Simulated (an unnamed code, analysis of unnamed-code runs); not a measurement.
# K2S(111): segregation of Br_S, part 2 of 3

Question: does neutral Br_S prefer the (111) surface of K2S or the inside, and by how much? The same defect is put at one site in each of several layers from the top towards the middle of one slab. Model: a cell of 36 host atoms with 1 S taken out and 1 Br put in.

unnamed code; plane-wave PAW DFT, PBE; a slab with vacuum, neutral defects.

So far. Step 2 (The clean slab): On a dense mesh the slab's energy differs by under 1 meV an atom, so the sampling is kept; the layers are compared at one sampling, where most of this error should cancel, which was not tested. Step 3 (Does the supercell reconstruct?): Atoms end at most 0.01 Å from the small cell's positions, so the small cell's structure is at least a local minimum.

**4. The defect, layer by layer**

Level of this step: plane-wave PAW DFT, PBE, periodic cell with vacuum; relaxation of a neutral defect in a slab (unnamed code).

Each layer's defect is relaxed from random displacements. Layer 1 is shown in full.

File layer1_M1.relax/input.yaml:

```yaml
crystal:
  lattice:
    - [10.484808, 0.0, 0.0]
    - [5.242404, 9.08011, 0.0]
    - [0.0, 0.0, 24.0]
  atoms:
    - { symbol: K, position: [0.16730237, 0.16584479, 0.36512091] }
    - { symbol: K, position: [0.0007445, -0.00066509, 0.54549105] }
    - { symbol: K, position: [0.33367487, 0.33280799, 0.72498266] }
    - { symbol: K, position: [0.33405365, 0.33279192, 0.45433471] }
    - { symbol: K, position: [0.16739421, 0.16589998, 0.63478001] }
    - { symbol: K, position: [0.0002106, -0.00046533, 0.27474289] }
    - { symbol: S, position: [0.00060229, -0.00053176, 0.68133489] }
    - { symbol: S, position: [0.33391751, 0.33274211, 0.31884891] }
    - { symbol: S, position: [0.16721408, 0.16633727, 0.49997818] }
    - { symbol: K, position: [0.16716191, 0.6662595, 0.36495624] }
    - { symbol: K, position: [0.00062939, 0.49964559, 0.54539654] }
    - { symbol: K, position: [0.33412129, 0.83260712, 0.72523668] }
    - { symbol: K, position: [0.33397653, 0.83282409, 0.45434965] }
    - { symbol: K, position: [0.1673152, 0.66614993, 0.63478461] }
    - { symbol: K, position: [0.00069638, 0.49915238, 0.27482077] }
    - { symbol: S, position: [0.00048779, 0.49948376, 0.68090813] }
    - { symbol: S, position: [0.33379101, 0.83286622, 0.31867585] }
    - { symbol: S, position: [0.16717014, 0.6663659, 0.49990694] }
    - { symbol: K, position: [0.66729654, 0.16614071, 0.36503409] }
    - { symbol: K, position: [0.50073046, -0.00044795, 0.54557061] }
    - { symbol: K, position: [0.83381111, 0.33306977, 0.72513831] }
    - { symbol: K, position: [0.83408809, 0.33275507, 0.45446913] }
    - { symbol: K, position: [0.66759617, 0.16573886, 0.63500354] }
    - { symbol: K, position: [0.50041536, -0.0006263, 0.27477624] }
    - { symbol: S, position: [0.50064166, -0.00060205, 0.68110892] }
    - { symbol: S, position: [0.83403385, 0.33267413, 0.31876788] }
    - { symbol: S, position: [0.66738424, 0.16626272, 0.49999425] }
    - { symbol: K, position: [0.66738007, 0.66596587, 0.36509217] }
    - { symbol: K, position: [0.50055195, 0.49941375, 0.54549551] }
    - { symbol: K, position: [0.83415304, 0.83237202, 0.72519786] }
    - { symbol: K, position: [0.83382668, 0.83294779, 0.4543328] }
    - { symbol: K, position: [0.66730377, 0.66601978, 0.63466062] }
    - { symbol: K, position: [0.50058302, 0.49959841, 0.27489168] }
    - { symbol: Br, position: [0.50052464, 0.49948366, 0.68112969] }
    - { symbol: S, position: [0.83377948, 0.83280017, 0.3187805] }
    - { symbol: S, position: [0.66703628, 0.66635774, 0.4998405] }
basis:
  ecutwfc: 420
  xc_grid: 2
hamiltonian:
  xc: pbe
kpoints:
  mp_grid: { grid: [2, 2, 1] }
magnetization:
  spin_polarized: true
  initial_magnetization: 1
  spin_locking: { lock_magnetization: hard }
scf:
  occupations: { method: fermi_dirac, width: 0.01 }
  max_iter: 80
output:
  forces: true
relax:
  f_tol: 0.03
  max_steps: 90
  random_displacement: { amplitude: 0.05, seed: 2802 }
```

Launch:

```sh
$ dft run input.yaml --threads 8 --pin off --max-ram 18841MiB --backend cpu --events-out ev --progress --plain --runs-dir out
```

Numbers of over 12 decimals in the logs are rounded to 6 here.

The log of the run:

```text
[...]
Crystal: 36 atoms, lattice volume = 2284.877 Å³
Basis set: ecut = 420 eV, 44739 PW (Γ), exchange–correlation on 144×144×324 points (8 copies of the dense FFT grid, shifted against one another)
Bands: 181, of which v1, the nominal top of the filled ones, is band 145 counted from 1 (144 counted from 0)
Symmetry: 1 space group operations
k-points: 4
[...]
Starting moments: Σ|m| = 1 μB on 36 of 36 sites
[...]
SCF iter   1: F=—  HF=-49670.163415 eV  |F-HF|=—  |Δ(HF+E_count)|=         —  Δρ=1.40e-2 (↑1.38e-2 ↓1.40e-2)  dr2=6.48e1  dr2_m=8.76e-3  M=1.000 μB ∫|m|=1.001 μB  β_m=0.30  ethr=3.10e-3  ⟨swp⟩=8.5  Hψ=6270  notcnv=0  defer=144
[...]
spin=Collinear: LDOS preconditioning applied to the charge; magnetization (m = ρ↑ − ρ↓) channel mixes plain (no charge-response kernel on spin).
SCF iter   2: F=—  HF=-49660.589534 eV  |F-HF|=—  |Δ(HF+E_count)|=    9.57e0  Δρ=1.08e-2 (↑1.05e-2 ↓1.08e-2)  dr2=4.08e1  dr2_m=4.45e-3  M=1.000 μB ∫|m|=1.001 μB  β_m=0.65  ethr=3.10e-3  ⟨swp⟩=2.0  Hψ=1906  notcnv=0  defer=230
[...]
SCF iter  14: F=-49648.807746 eV  HF=-49648.807724 eV  |F-HF|=2.22e-5  |Δ(HF+E_count)|=   3.63e-5  Δρ=2.13e-6 (↑2.13e-6 ↓2.08e-6)  dr2=2.92e-6  dr2_m=3.74e-9  M=1.000 μB ∫|m|=1.010 μB  ethr=2.08e-9  ⟨swp⟩=1.8  Hψ=3619  notcnv=0
SCF 1 converged in 14 iterations: F = -49648.807746 eV  dr2 = 2.92e-6
[...]
relax step   1: F+E_penalty+E_count = -49648.80774647 eV  Δ(F+E_penalty+E_count) = +0.000e0 eV  max|allowed force component| = 4.330e-1 eV/Å  Δτ_max = 0.0000 Å  (14 SCF iters, dr2 threshold 2.25e-5 eV, accepted)
[...]
relax step   2: F+E_penalty+E_count = -49649.24571694 eV  Δ(F+E_penalty+E_count) = -4.380e-1 eV  max|allowed force component| = 1.750e-1 eV/Å  Δτ_max = 0.1974 Å  (10 SCF iters, dr2 threshold 1.17e-5 eV, accepted)
[...]
relax step   4: F+E_penalty+E_count = -49649.35569721 eV  Δ(F+E_penalty+E_count) = -1.176e-2 eV  max|allowed force component| = 6.628e-2 eV/Å  Δτ_max = 0.0781 Å  (24 SCF iters, accepted)
[...]
relax step   6: F+E_penalty+E_count = -49649.41995366 eV  Δ(F+E_penalty+E_count) = -2.540e-2 eV  max|allowed force component| = 8.576e-2 eV/Å  Δτ_max = 0.1112 Å  (7 SCF iters, dr2 threshold 1.32e-5 eV, accepted)
[...]
relax step   8: F+E_penalty+E_count = -49649.36863822 eV  Δ(F+E_penalty+E_count) = +5.482e-2 eV  max|allowed force component| = 1.526e-1 eV/Å  Δτ_max = 0.1990 Å  (15 SCF iters, rejected (line search))
[...]
relax step  10: F+E_penalty+E_count = -49649.42538557 eV  Δ(F+E_penalty+E_count) = -8.764e-4 eV  max|allowed force component| = 7.407e-3 eV/Å  Δτ_max = 0.0387 Å  (8 SCF iters, accepted)
SCF converged after 8 iterations
Stability checked in part: among states of this total moment the steps that led to this state did not find it unstable. No probe was made; neither looks for a lower state of another moment (fixed_total_moment; see scf.lower_state_search)
Magnetization: 1.0000 μB (145.0000 up, 144.0000 down)
Absolute magnetization: 1.0092 μB (∫|ρ↑−ρ↓|, with the PAW one-centre terms)
[...]
Per-site moments (μB) at R_I (Å): [(0.000320429, 1.325481), (0.00118696, 1.326498), (0.018047, 1.320789), [... 33 left out ...]
Free energy (F): -49649.425386 eV
[...]
Internal energy: -49649.423897 eV  (E = F + TS)
E sigma→0 (E₀):  -49649.424641 eV
Entropy (-TS):   -0.001489 eV (-0.041 meV/atom)
Fermi energy:    1.845889 (↑ 1.981509, ↓ 0.752401) eV
[...]
--- Forces (eV/Å), atoms counted from 1 ---
  atom   1  K      0.00031702    -0.00028888     0.00009340
  atom   2  K     -0.00137553    -0.00072158     0.00170412
  atom   3  K     -0.00167984    -0.00041222    -0.00124249
  atom   4  K      0.00055535     0.00042175     0.00139557
  atom   5  K      0.00017092    -0.00034437     0.00434371
  atom   6  K      0.00007397    -0.00043796    -0.00254490
  atom   7  S      0.00254343     0.00232720     0.00145679
  atom   8  S     -0.00097092    -0.00058383     0.00277988
  atom   9  S     -0.00127265     0.00047091    -0.00592255
  atom  10  K      0.00109086    -0.00049126    -0.00086071
  atom  11  K      0.00035911     0.00147535     0.00215050
  atom  12  K      0.00155571     0.00158434    -0.00170246
  atom  13  K      0.00008361    -0.00060698     0.00131307
  atom  14  K     -0.00161615     0.00072413    -0.00183949
[...]
atom  32  K      0.00145104     0.00065718    -0.00174073
  atom  33  K     -0.00015692     0.00011346    -0.00057982
  atom  34  Br    -0.00043706     0.00032078     0.00081970
  atom  35  S      0.00029899    -0.00025560     0.00740945
  atom  36  S      0.00298263     0.00064696    -0.00530659
  max |Σ_I F_I| component: 7.93e-5 eV/Å
--- Relaxed structure (10 steps of the walk, 9 accepted, 0 SCFs on fresh bases) ---
  F+E_penalty+E_count = -49649.42538557 eV   max|allowed force component| = 7.407e-3 eV/Å
  atoms:
    - { symbol: K, position: [0.167391, 0.165609, 0.361717] }
    - { symbol: K, position: [0.001329, -0.000572, 0.543489] }
    - { symbol: K, position: [0.307572, 0.305611, 0.741945] }
    - { symbol: K, position: [0.333058, 0.331186, 0.451794] }
    - { symbol: K, position: [0.167425, 0.165600, 0.629703] }
    - { symbol: K, position: [0.000355, -0.001434, 0.271955] }
    - { symbol: S, position: [0.000509, -0.001403, 0.678690] }
    - { symbol: S, position: [0.334358, 0.332506, 0.317319] }
    - { symbol: S, position: [0.167450, 0.165573, 0.496872] }
    - { symbol: K, position: [0.167929, 0.665334, 0.363292] }
    - { symbol: K, position: [0.001272, 0.497853, 0.543478] }
    - { symbol: K, position: [0.307353, 0.885460, 0.741983] }
    - { symbol: K, position: [0.333044, 0.834343, 0.451787] }
    - { symbol: K, position: [0.156895, 0.670831, 0.635535] }
    - { symbol: K, position: [0.000469, 0.499650, 0.271949] }
    - { symbol: S, position: [0.000479, 0.499486, 0.678694] }
    - { symbol: S, position: [0.334355, 0.831741, 0.317305] }
    - { symbol: S, position: [0.169449, 0.664553, 0.499884] }
    - { symbol: K, position: [0.667182, 0.166109, 0.363278] }
    - { symbol: K, position: [0.499646, -0.000532, 0.543485] }
[...]
- { symbol: S, position: [0.501302, -0.001364, 0.678689] }
    - { symbol: S, position: [0.833565, 0.332532, 0.317284] }
    - { symbol: S, position: [0.666413, 0.167564, 0.499878] }
[...]
- { symbol: K, position: [0.500803, 0.498909, 0.539520] }
    - { symbol: K, position: [0.834080, 0.832283, 0.731857] }
    - { symbol: K, position: [0.834083, 0.832271, 0.453360] }
    - { symbol: K, position: [0.672701, 0.670937, 0.635527] }
    - { symbol: K, position: [0.500761, 0.498926, 0.271357] }
    - { symbol: Br, position: [0.500898, 0.498809, 0.686805] }
    - { symbol: S, position: [0.834088, 0.832264, 0.318538] }
    - { symbol: S, position: [0.666407, 0.664632, 0.499874] }
```

Elapsed: 6.9 min, on 8 threads of Arm Neoverse V1, shared host; peak memory 11 GiB; 53 min of CPU time.

Relaxation path:

```tsv
step	energy less that of the first step (eV)	largest force component (eV/Å)
1	0.0000	0.4330
2	-0.4380	0.1751
3	-0.5362	0.0608
4	-0.5480	0.0663
5	-0.5868	0.1147
6	-0.6122	0.0858
7	-0.6157	0.0363
8	-0.5609	0.1526
9	-0.6168	0.0283
10	-0.6176	0.0074
```

Relaxation step 8 was tried and not accepted.

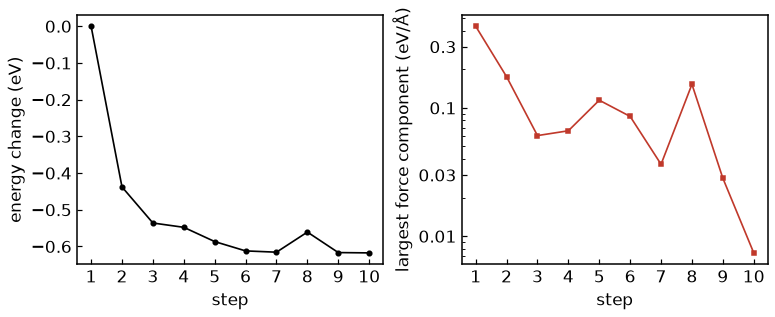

Energy and largest force along the relaxation.

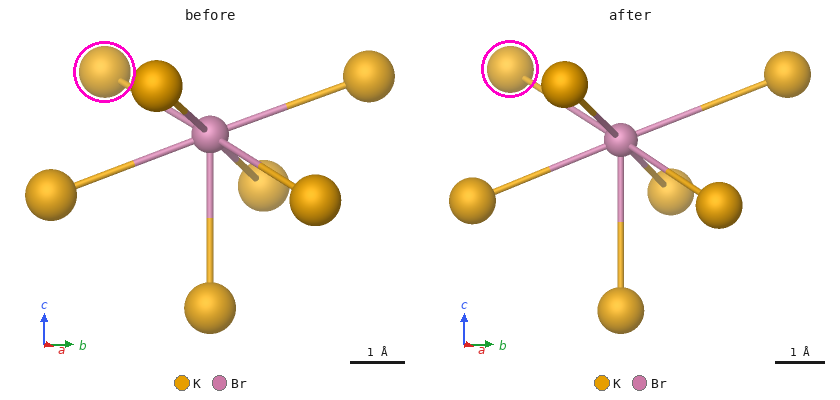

Before and after: the atoms that start within 5 Å of the centre. K3, which moves most, is ringed if it is among them.

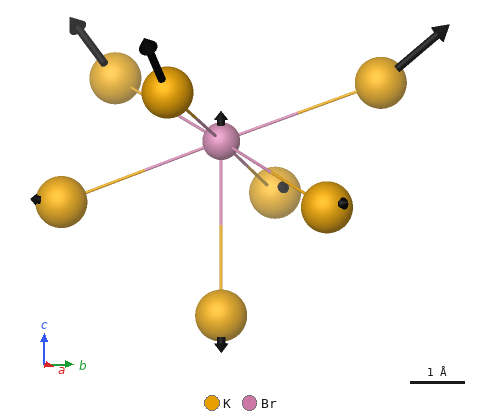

Displacements in the relaxation from the typed sites near the centre, exaggerated, the mean shift taken out; the longest in the cell stands for 0.63 Å.

The atoms that moved most (Å, from the sites as typed, ahead of the random displacement, the mean shift of all atoms taken out):

```tsv
atom	dx	dy	dz	length
K3	-0.415	-0.242	0.405	0.628
K12	-0.002	0.485	0.400	0.628
K21	0.417	-0.243	0.399	0.626
K30	0.000	0.004	0.158	0.158
K29	0.001	0.000	-0.146	0.146
Br34	0.001	-0.001	0.134	0.134
K5	0.000	0.002	-0.124	0.124
K32	0.083	0.049	0.019	0.099
```

The relaxed structure:

```xyz
36
Lattice="10.4848 0.0000 0.0000 5.2424 9.0801 0.0000 0.0000 0.0000 24.0000" Properties=species:S:1:pos:R:3
K     2.6232    1.5037    8.6812
K     0.0109   -0.0052   13.0437
K     4.8270    2.7750   17.8067
K     5.2283    3.0072   10.8431
K     2.6236    1.5037   15.1129
K    -0.0038   -0.0130    6.5269
S    -0.0020   -0.0127   16.2886
S     5.2488    3.0192    7.6156
S     2.6237    1.5034   11.9249
K     5.2487    6.0413    8.7190
K     2.6233    4.5206   13.0435
K     7.8645    8.0401   17.8076
K     7.8659    7.5759   10.8429
K     5.1618    6.0912   15.2528
K     2.6243    4.5369    6.5268
S     2.6235    4.5354   16.2887
S     7.8660    7.5523    7.6153
S     5.2605    6.0342   11.9972
K     7.8661    1.5083    8.7187
K     5.2359   -0.0048   13.0436
K    10.9043    2.7764   17.8049
K    10.5035    3.0074   10.8429
K     7.8658    1.4066   15.2523
K     5.2503   -0.0135    6.5272
S     5.2489   -0.0124   16.2885
S    10.4830    3.0194    7.6148
S     7.8656    1.5215   11.9971
K    10.4833    6.0414    8.7187
K     7.8663    4.5301   12.9485
K    13.1083    7.5572   17.5646
K    13.1083    7.5571   10.8806
K    10.5705    6.0922   15.2527
K     7.8660    4.5303    6.5126
Br    7.8668    4.5292   16.4833
S    13.1083    7.5571    7.6449
S    10.4714    6.0349   11.9970
```

Neighbours of Br34 at the end:

```tsv
atom	distance (Å)
K23	3.357
K32	3.357
K14	3.357
K29	3.535
K21	3.748
K3	3.751
K12	3.752
S7	5.245
S16	5.245
S25	5.246
```

All relaxations:

```tsv
layer	depth (Å)	moment (μB)	outcome	structures computed	largest displacement from the input (Å)	time
1	1.06	1	converged	10	0.63	6.9 min
2	5.41	1	converged	4	0.28	2.6 min
```

The relaxation ends 17 meV an atom lower than the displaced start, with a largest force component of 0.0074 eV/Å.

(Continued in part 3 of 3.)

[Logs are printed without paths, hosts, clocks, repeated set-up lines and the standing remarks that a program may print on its own settings, such as how far it seeks lower states.]

[Hosts, paths, dates, database ids (printed as entryN), source tags and the programs' standing remarks are cut or masked in the printed files.]

[Maps of the electrostatic potential energy from the unnamed code leave out the sawtooth potential of an applied field or a dipole correction, so their vacuum need not be flat.]
